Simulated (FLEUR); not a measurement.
# Magnetic state of HoClO from several starts, part 3 of 3

Does HoClO prefer parallel or opposed moments?

FLEUR MaX-R8.1; PBE with U = 6 eV on Ho f; all-electron FLAPW, Dirac cores, scalar-relativistic bands.

So far. Step 2 (Order 1, typed as ferro ++): After 24 cycles the largest moment stands at 4.00 μB. Step 3 (Run 2 (antiferro +-)): It lies 0.293 meV a seeded atom under the first start, and its largest moment is 4.00 μB against 4.00 μB.

## 4. An attempt with other settings

An input with a fault is tried, to see how the program answers.

The input, inp.xml:

```
<?xml version="1.0" encoding="UTF-8" standalone="no"?>
<fleurInput fleurInputVersion="0.39">
   <comment>
      HoClO
   </comment>
   <calculationSetup>
      <cutoffs Kmax="4.03" Gmax="12.1" GmaxXC="12.1" numbands="0"/>
      <scfLoop itmax="2" minDistance="0.0001" maxIterBroyd="15" imix="Anderson" alpha="0.05" precondParam="0.0" spinf="2.0" sdNocoIR="T"/>
      <coreElectrons ctail="T" frcor="F" kcrel="0" coretail_lmax="0"/>
      <xcFunctional name="pbe" relativisticCorrections="F"/>
      <magnetism jspins="2"/>
      <soc l_soc="F" theta="0.0" phi="0.0" spav="F"/>
      <expertModes spex="0" secvar="F"/>
      <geometryOptimization l_f="F" forcealpha="1.0" forcemix="BFGS" epsdisp="0.00001" epsforce="0.00001"/>
      <ldaU l_linMix="F" mixParam="0.05" spinf="1.0"/>
   </calculationSetup>
   <cell>
      <bzIntegration valenceElectrons="68.0" mode="hist" fermiSmearingEnergy="0.00293995">
         <kPointListSelection listName="default-1"/>
         <xi:include xmlns:xi="http://www.w3.org/2001/XInclude" href="kpts.xml"> </xi:include>
      </bzIntegration>
      <xi:include xmlns:xi="http://www.w3.org/2001/XInclude" href="sym.xml"> </xi:include>
      <bulkLattice scale="1.0">
         <bravaisMatrix>
            <row-1>    7.3567038030677994     0.0000000000000000     0.0000000000000000</row-1>
            <row-2>    0.0000000000000000     7.3567038030677994     0.0000000000000000</row-2>
            <row-3>    0.0000000000000000     0.0000000000000000    12.4759718746092005</row-3>
         </bravaisMatrix>
      </bulkLattice>
   </cell>
   <atomSpecies>
      <species name="Holmium (H4.001" element="Ho" atomicNumber="67">
         <mtSphere radius="2.64" gridPoints="873" logIncrement="0.015"/>
         <atomicCutoffs lmax="10" lnonsphr="8"/>
         <electronConfig flipSpins="F">
            <coreConfig>(1s1/2) (2s1/2) (2p1/2) (2p3/2) (3s1/2) (3p1/2) (3p3/2) (4s1/2) (3d3/2) (3d5/2) (4p1/2) (4p3/2) (4d3/2) (4d5/2)</coreConfig>
            <valenceConfig>(5s1/2) (5p1/2) (5p3/2) (6s1/2) (4f5/2) (4f7/2)</valenceConfig>
            <stateOccupation state="(4f5/2)" spinUp="3.0" spinDown="1.7142857142857"/>
            <stateOccupation state="(4f7/2)" spinUp="4.0" spinDown="2.2857142857143"/>
         </electronConfig>
         <energyParameters s="6" p="6" d="5" f="4"/>
         <ldaU l="3" U="6.0" J="0.0" l_amf="F"/>
         <lo type="SCLO" l="0" n="5" eDeriv="0"/>
         <lo type="SCLO" l="1" n="5" eDeriv="0"/>
      </species>
      <species name="Chlorine (Cl)" element="Cl" atomicNumber="17">
         <mtSphere radius="2.8" gridPoints="925" logIncrement="0.013"/>
         <atomicCutoffs lmax="10" lnonsphr="8"/>
         <electronConfig flipSpins="F">
            <coreConfig>(1s1/2) (2s1/2) (2p1/2) (2p3/2)</coreConfig>
            <valenceConfig>(3s1/2) (3p1/2) (3p3/2)</valenceConfig>
            <stateOccupation state="(3p1/2)" spinUp="0.833333" spinDown="0.833333"/>
            <stateOccupation state="(3p3/2)" spinUp="1.666667" spinDown="1.666667"/>
         </electronConfig>
         <energyParameters s="3" p="3" d="3" f="4"/>
      </species>
      <species name="Oxygen (O)" element="O" atomicNumber="8">
         <mtSphere radius="1.49" gridPoints="493" logIncrement="0.021"/>
         <atomicCutoffs lmax="6" lnonsphr="4"/>
         <electronConfig flipSpins="F">
            <coreConfig>(1s1/2)</coreConfig>
            <valenceConfig>(2s1/2) (2p1/2) (2p3/2)</valenceConfig>
            <stateOccupation state="(2p1/2)" spinUp="0.666667" spinDown="0.666667"/>
            <stateOccupation state="(2p3/2)" spinUp="1.333333" spinDown="1.333333"/>
         </electronConfig>
         <energyParameters s="2" p="2" d="3" f="4"/>
      </species>
   </atomSpecies>
   <atomGroups>
      <atomGroup species="Holmium (H4.001">
         <relPos label="                   1">-1.000/4.000 1.000/4.000 .1700000000</relPos>
         <relPos label="                   2">1.000/4.000 -1.000/4.000 -.1700000000</relPos>
         <force calculate="T" relaxXYZ="TTT"/>
      </atomGroup>
      <atomGroup species="Chlorine (Cl)">
         <relPos label="                   3">-1.000/4.000 1.000/4.000 -.3700000000</relPos>
         <relPos label="                   4">1.000/4.000 -1.000/4.000 .3700000000</relPos>
         <force calculate="T" relaxXYZ="TTT"/>
      </atomGroup>
      <atomGroup species="Oxygen (O)">
         <relPos label="                   5">-1.000/4.000 -1.000/4.000 .0000000000</relPos>
         <relPos label="                   6">1.000/4.000 1.000/4.000 .0000000000</relPos>
         <force calculate="T" relaxXYZ="TTT"/>
      </atomGroup>
   </atomGroups>
   <output dos="F" band="F" slice="F">
      <bandDOS minEnergy="-.5*Htr" maxEnergy="0.5*Htr" sigma="0.015" storeEVData="T"/>
      <plotting iplot="0" polar="F">
         <plot TwoD="T" vec1="  1.0  0.0  0.0" vec2="  0.0  1.0  0.0" vec3="  0.0  0.0  1.0" zero="  0.0  0.0  0.0" file="plot"/>
      </plotting>
      <moessbauerParams electricFieldGradient="F" isomerShift="F" coreHyperfine="F" valenceHyperfine="F"/>
   </output>
</fleurInput>
```

The input, crystal.txt:

```
HoClO
&input film=F cartesian=F /
3.89300000000  0.00000000000  0.00000000000
0.00000000000  3.89300000000  0.00000000000
0.00000000000  0.00000000000  6.60200000000
1.8897261246
1.0 1.0 1.0

6
67 0.00000000000  0.50000000000  0.17000000000 : 4.001
67 0.50000000000  0.00000000000  0.83000000000 : 4.001
17 0.00000000000  0.50000000000  0.63000000000
17 0.50000000000  0.00000000000  0.37000000000
8 0.00000000000  0.00000000000  0.00000000000
8 0.50000000000  0.50000000000  0.00000000000

&kpt div1=6 div2=6 div3=6 gamma=T /
```

Started as:

```bash
$ OMP_NUM_THREADS=1 inpgen -f crystal.txt > inpgen.log  # inp.xml is then edited as shown
$ OMP_NUM_THREADS=1 mpirun -n 4 fleur_MPI > fleur.log
```

What it wrote:

```text
[banner, memory and clock lines left out]
Welcome to FLEUR        (www.flapw.de)
      MaX-Release 8.1          (www.max-centre.eu)

 ========== k-point set info ==========
 Selected k-point list: default-1
 k-point list type: mesh
 6 x 6 x 6
 Number of k points: 40

 [... set-up left out ...]
 Iteration:     1   Distance:      53.02496612 me/bohr^3
 Iteration:     2   Distance:      47.87854159 me/bohr^3

 ********************************************************************
 Run finished successfully
 Stop message:
   all done
 ********************************************************************

--- out.xml (last complete iteration) ---
<iteration numberForCurrentRun="    2" overallNumber="    2">
         [... left out ...]
         <bandgap value="3.1391397789" units="eV"/>
         <sumValenceSingleParticleEnergies value="-10.2601571146" units="Htr"/>
         <FermiEnergy value="0.2628017536" units="Htr"/>
         [... left out ...]
         <magneticMomentsInMTSpheres units="muBohr">
            <globalMagMoment atomType="1" vec="0.00000   0.00000   3.98779"/>
            <globalMagMoment atomType="2" vec="0.00000   0.00000  -0.00586"/>
            <globalMagMoment atomType="3" vec="0.00000   0.00000  -0.00340"/>
         </magneticMomentsInMTSpheres>
         [... left out ...]
         <totalEnergy value="   -26331.3792152363" units="Htr">
            <sumOfEigenvalues value="   -16082.3465283738">
               <coreElectrons value="-16072.0863712592"/>
               <valenceElectrons value="-10.2601571146"/>
            </sumOfEigenvalues>
         [... left out ...]
            <freeEnergy value="-26331.3792152363"/>
            <extrapolationTo0K value="-26331.3792152363"/>
         </totalEnergy>
         [... left out ...]
         <ldaUDensityMatrixConvergence>
            <distance spin="1" distance="0.038777"/>
            <distance spin="2" distance="0.069159"/>
         </ldaUDensityMatrixConvergence>
         <densityConvergence units="me/bohr^3">
            <chargeDensity spin="1" distance="9.3472689490"/>
            <chargeDensity spin="2" distance="46.2634487366"/>
            <overallChargeDensity distance="47.8785415921"/>
            <spinDensity distance="46.5080800144"/>
         </densityConvergence>
      </iteration>
```

The job ended after 9.8 s (4 MPI ranks of Intel Xeon 6975P-C (Granite Rapids), shared host; peak memory 0.41 GiB).

The run stopped without converging, so none of its numbers is a property of the system.

The fault in the input: too few SCF iterations.

The limit on cycles came before convergence; raising itmax mends this.

## 5. Ranking

Free energies are divided by the number of seeded atoms.

Orders:

| start | final state | typed order kept | energy over the lowest (meV a seeded atom) | largest sphere moment (μB) | net moment (μB a primitive cell) | mesh matched | CPU time (s) |
| --- | --- | --- | --- | --- | --- | --- | --- |
| ferro ++ | ferromagnetic | yes | 0.293 | 3.995 | 8 | yes | 364.8 |
| antiferro +- | antiferromagnetic | yes | 0 | 3.996 | 0 | yes | 731.9 |

## 6. Spin–orbit coupling, moments along [001]

Spin–orbit coupling ties the spins to the lattice and lets orbital moments form.

A new self-consistent run of the start antiferro +-, with the moments along z. Here n_mmp_mat seeds f states of whole m by Hund's three rules.

The input, inp.xml:

```
<?xml version="1.0" encoding="UTF-8" standalone="no"?>
<fleurInput fleurInputVersion="0.39">
   <comment>
      HoClO
   </comment>
   <calculationSetup>
      <cutoffs Kmax="4.03" Gmax="12.1" GmaxXC="12.1" numbands="188"/>
      <scfLoop itmax="130" minDistance="0.0001" maxIterBroyd="15" imix="Anderson" alpha="0.05" precondParam="0.0" spinf="2.0" sdNocoIR="T"/>
      <coreElectrons ctail="T" frcor="F" kcrel="0" coretail_lmax="0"/>
      <xcFunctional name="pbe" relativisticCorrections="F"/>
      <magnetism jspins="2"/>
      <soc l_soc="T" theta="0.0" phi="0.0" spav="F"/>
      <expertModes spex="0" secvar="F"/>
      <geometryOptimization l_f="F" forcealpha="1.0" forcemix="BFGS" epsdisp="0.00001" epsforce="0.00001"/>
      <ldaU l_linMix="F" mixParam="0.05" spinf="1.0"/>
   </calculationSetup>
   <cell>
      <bzIntegration valenceElectrons="68.0" mode="hist" fermiSmearingEnergy="0.00293995">
         <kPointListSelection listName="default-1"/>
         <xi:include xmlns:xi="http://www.w3.org/2001/XInclude" href="kpts.xml"> </xi:include>
      </bzIntegration>
      <xi:include xmlns:xi="http://www.w3.org/2001/XInclude" href="sym.xml"> </xi:include>
      <bulkLattice scale="1.0">
         <bravaisMatrix>
            <row-1>    7.3567038030677994     0.0000000000000000     0.0000000000000000</row-1>
            <row-2>    0.0000000000000000     7.3567038030677994     0.0000000000000000</row-2>
            <row-3>    0.0000000000000000     0.0000000000000000    12.4759718746092005</row-3>
         </bravaisMatrix>
      </bulkLattice>
   </cell>
   <atomSpecies>
      <species name="Holmium (H4.001" element="Ho" atomicNumber="67">
         <mtSphere radius="2.64" gridPoints="873" logIncrement="0.015"/>
         <atomicCutoffs lmax="10" lnonsphr="8"/>
         <electronConfig flipSpins="F">
            <coreConfig>(1s1/2) (2s1/2) (2p1/2) (2p3/2) (3s1/2) (3p1/2) (3p3/2) (4s1/2) (3d3/2) (3d5/2) (4p1/2) (4p3/2) (4d3/2) (4d5/2)</coreConfig>
            <valenceConfig>(5s1/2) (5p1/2) (5p3/2) (6s1/2) (4f5/2) (4f7/2)</valenceConfig>
            <stateOccupation state="(4f5/2)" spinUp="3.0" spinDown="1.7142857142857"/>
            <stateOccupation state="(4f7/2)" spinUp="4.0" spinDown="2.2857142857143"/>
         </electronConfig>
         <energyParameters s="6" p="6" d="5" f="4"/>
         <ldaU l="3" U="6.0" J="0.0" l_amf="F"/>
         <lo type="SCLO" l="0" n="5" eDeriv="0"/>
         <lo type="SCLO" l="1" n="5" eDeriv="0"/>
      </species>
      <species name="Holmium (H-4.001" element="Ho" atomicNumber="67">
         <mtSphere radius="2.64" gridPoints="873" logIncrement="0.015"/>
         <atomicCutoffs lmax="10" lnonsphr="8"/>
         <electronConfig flipSpins="F">
            <coreConfig>(1s1/2) (2s1/2) (2p1/2) (2p3/2) (3s1/2) (3p1/2) (3p3/2) (4s1/2) (3d3/2) (3d5/2) (4p1/2) (4p3/2) (4d3/2) (4d5/2)</coreConfig>
            <valenceConfig>(5s1/2) (5p1/2) (5p3/2) (6s1/2) (4f5/2) (4f7/2)</valenceConfig>
            <stateOccupation state="(4f5/2)" spinUp="1.7142857142857" spinDown="3.0"/>
            <stateOccupation state="(4f7/2)" spinUp="2.2857142857143" spinDown="4.0"/>
         </electronConfig>
         <energyParameters s="6" p="6" d="5" f="4"/>
         <ldaU l="3" U="6.0" J="0.0" l_amf="F"/>
         <lo type="SCLO" l="0" n="5" eDeriv="0"/>
         <lo type="SCLO" l="1" n="5" eDeriv="0"/>
      </species>
      <species name="Chlorine (Cl)" element="Cl" atomicNumber="17">
         <mtSphere radius="2.8" gridPoints="925" logIncrement="0.013"/>
         <atomicCutoffs lmax="10" lnonsphr="8"/>
         <electronConfig flipSpins="F">
            <coreConfig>(1s1/2) (2s1/2) (2p1/2) (2p3/2)</coreConfig>
            <valenceConfig>(3s1/2) (3p1/2) (3p3/2)</valenceConfig>
            <stateOccupation state="(3p1/2)" spinUp="0.833333" spinDown="0.833333"/>
            <stateOccupation state="(3p3/2)" spinUp="1.666667" spinDown="1.666667"/>
         </electronConfig>
         <energyParameters s="3" p="3" d="3" f="4"/>
      </species>
      <species name="Oxygen (O)" element="O" atomicNumber="8">
         <mtSphere radius="1.49" gridPoints="493" logIncrement="0.021"/>
         <atomicCutoffs lmax="6" lnonsphr="4"/>
         <electronConfig flipSpins="F">
            <coreConfig>(1s1/2)</coreConfig>
            <valenceConfig>(2s1/2) (2p1/2) (2p3/2)</valenceConfig>
            <stateOccupation state="(2p1/2)" spinUp="0.666667" spinDown="0.666667"/>
            <stateOccupation state="(2p3/2)" spinUp="1.333333" spinDown="1.333333"/>
         </electronConfig>
         <energyParameters s="2" p="2" d="3" f="4"/>
      </species>
   </atomSpecies>
   <atomGroups>
      <atomGroup species="Holmium (H4.001">
         <relPos label="                   1">.0000000000 1.000/2.000 .1700000000</relPos>
         <force calculate="T" relaxXYZ="TTT"/>
      </atomGroup>
      <atomGroup species="Holmium (H-4.001">
         <relPos label="                   2">1.000/2.000 .0000000000 -.1700000000</relPos>
         <force calculate="T" relaxXYZ="TTT"/>
      </atomGroup>
      <atomGroup species="Chlorine (Cl)">
         <relPos label="                   3">.0000000000 1.000/2.000 -.3700000000</relPos>
         <force calculate="T" relaxXYZ="TTT"/>
      </atomGroup>
      <atomGroup species="Chlorine (Cl)">
         <relPos label="                   4">1.000/2.000 .0000000000 .3700000000</relPos>
         <force calculate="T" relaxXYZ="TTT"/>
      </atomGroup>
      <atomGroup species="Oxygen (O)">
         <relPos label="                   5">.0000000000 .0000000000 .0000000000</relPos>
         <relPos label="                   6">1.000/2.000 1.000/2.000 .0000000000</relPos>
         <force calculate="T" relaxXYZ="TTT"/>
      </atomGroup>
   </atomGroups>
   <output dos="F" band="F" slice="F">
      <bandDOS minEnergy="-.5*Htr" maxEnergy="0.5*Htr" sigma="0.015" storeEVData="T"/>
      <plotting iplot="0" polar="F">
         <plot TwoD="T" vec1="  1.0  0.0  0.0" vec2="  0.0  1.0  0.0" vec3="  0.0  0.0  1.0" zero="  0.0  0.0  0.0" file="plot"/>
      </plotting>
      <moessbauerParams electricFieldGradient="F" isomerShift="F" coreHyperfine="F" valenceHyperfine="F"/>
   </output>
</fleurInput>
```

The input, crystal.txt:

```
HoClO
&input film=F cartesian=F /
3.89300000000  0.00000000000  0.00000000000
0.00000000000  3.89300000000  0.00000000000
0.00000000000  0.00000000000  6.60200000000
1.8897261246
1.0 1.0 1.0

6
67 0.00000000000  0.50000000000  0.17000000000 : 4.001
67 0.50000000000  0.00000000000  0.83000000000 : -4.001
17 0.00000000000  0.50000000000  0.63000000000
17 0.50000000000  0.00000000000  0.37000000000
8 0.00000000000  0.00000000000  0.00000000000
8 0.50000000000  0.50000000000  0.00000000000

&soc 0.0000000 0.0000000 /
&kpt div1=6 div2=6 div3=6 gamma=T /
```

What it wrote:

```text
[banner, memory and clock lines left out]
Welcome to FLEUR        (www.flapw.de)
      MaX-Release 8.1          (www.max-centre.eu)

 ========== k-point set info ==========
 Selected k-point list: default-1
 k-point list type: mesh
 0 x 0 x 0
 Number of k points: 68

 [... set-up left out ...]
 Iteration:     1   Distance:      36.48121291 me/bohr^3
 Iteration:     2   Distance:      30.12262100 me/bohr^3
 Iteration:     3   Distance:      24.87514956 me/bohr^3
 Iteration:     4   Distance:      19.23104354 me/bohr^3
 Iteration:     5   Distance:       5.87963127 me/bohr^3
 Iteration:     6   Distance:       4.91413191 me/bohr^3
 Iteration:     7   Distance:       1.26218048 me/bohr^3
 Iteration:     8   Distance:       1.13364429 me/bohr^3
[... lines left out ...]
[... 28 iterations left out ...]
[... lines left out ...]
 Iteration:    43   Distance:       0.07759409 me/bohr^3
 Iteration:    44   Distance:       0.07643128 me/bohr^3
 Iteration:    45   Distance:       0.07562652 me/bohr^3
 Iteration:    46   Distance:       0.08874370 me/bohr^3
 Iteration:    47   Distance:       0.09612266 me/bohr^3
 Iteration:    48   Distance:       0.07292994 me/bohr^3

--- out.xml (last complete iteration) ---
<iteration numberForCurrentRun="   48" overallNumber="   48">
         [... left out ...]
         <bandgap value="3.0050348883" units="eV"/>
         <sumValenceSingleParticleEnergies value="-7.7249568075" units="Htr"/>
         <FermiEnergy value="0.2670331142" units="Htr"/>
         [... left out ...]
         <magneticMomentsInMTSpheres units="muBohr">
            <globalMagMoment atomType="1" vec="0.00000   0.00000   3.97743"/>
            <globalMagMoment atomType="2" vec="0.00000   0.00000  -3.97743"/>
            <globalMagMoment atomType="3" vec="0.00000   0.00000  -0.00005"/>
            <globalMagMoment atomType="4" vec="0.00000   0.00000   0.00005"/>
            <globalMagMoment atomType="5" vec="0.00000   0.00000   0.00000"/>
         </magneticMomentsInMTSpheres>
         <orbitalMomentsInMTSpheres units="muBohr">
            <globalMagMoment atomType="1" vec="0.00000   0.00000   5.90655"/>
            <globalMagMoment atomType="2" vec="0.00000   0.00000  -5.90655"/>
            <globalMagMoment atomType="3" vec="0.00000   0.00000   0.00419"/>
            <globalMagMoment atomType="4" vec="0.00000   0.00000  -0.00419"/>
            <globalMagMoment atomType="5" vec="0.00000   0.00000   0.00000"/>
         </orbitalMomentsInMTSpheres>
         [... left out ...]
         <totalEnergy value="   -26331.1168133052" units="Htr">
            <sumOfEigenvalues value="   -16088.4510631119">
               <coreElectrons value="-16080.7261063044"/>
               <valenceElectrons value="-7.7249568075"/>
            </sumOfEigenvalues>
         [... left out ...]
            <freeEnergy value="-26331.1168133052"/>
            <extrapolationTo0K value="-26331.1168133052"/>
         </totalEnergy>
         [... left out ...]
         <ldaUDensityMatrixConvergence>
            <distance spin="1" distance="0.007749"/>
            <distance spin="2" distance="0.007749"/>
         </ldaUDensityMatrixConvergence>
         <densityConvergence units="me/bohr^3">
            <chargeDensity spin="1" distance="0.0467136566"/>
            <chargeDensity spin="2" distance="0.0467083322"/>
            <overallChargeDensity distance="0.0729299419"/>
            <spinDensity distance="0.0583857139"/>
         </densityConvergence>
      </iteration>
```

Wall time 22 min (4 MPI ranks); peak memory 1.2 GiB.

The run was cut off at its time limit.

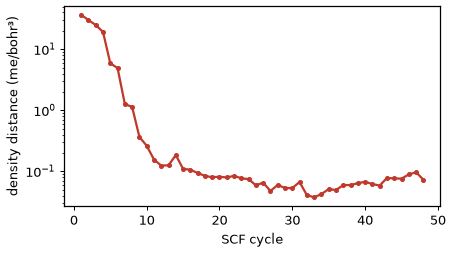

Distance of input and output densities by cycle.

After 48 cycles the density distance stands at 0.073 me/bohr³, above the threshold of 0.0001.

## 7. What came out

| Property | Result |
| --- | --- |
| lowest state found | antiferromagnetic (typed antiferro +-) |
| largest site spin moment | 4.00 μB |
| next finished state | ferromagnetic, 0.293 meV a seeded atom higher |

In words: The lowest state found is antiferromagnetic, reached from the start antiferro +-, with moments up to 4.00 μB. The two lowest states lie so close that the mesh, the functional or spin–orbit coupling could swap them. The self-consistent run with spin–orbit coupling gave no result. Only 2 starts were tried; other patterns of signs, canted and longer-period orders were not. Open f shells have many stationary orbital fillings, so the state need not be the lowest, and spin-only moments miss the orbital part.

[Logs and program files are shortened in this print: banners, set-up blocks, solver, clock and traceback lines can be left out without a mark of their own.]

[Logs are printed without paths, hosts, clocks, repeated set-up lines and the standing remarks that a program may print on its own settings, such as how far it seeks lower states.]

[Hosts, paths, dates, database ids (printed as entryN), source tags and the programs' standing remarks are cut or masked in the printed files.]

[Where a cell is said to come from a database of computed structures, the database is the Materials Project.]
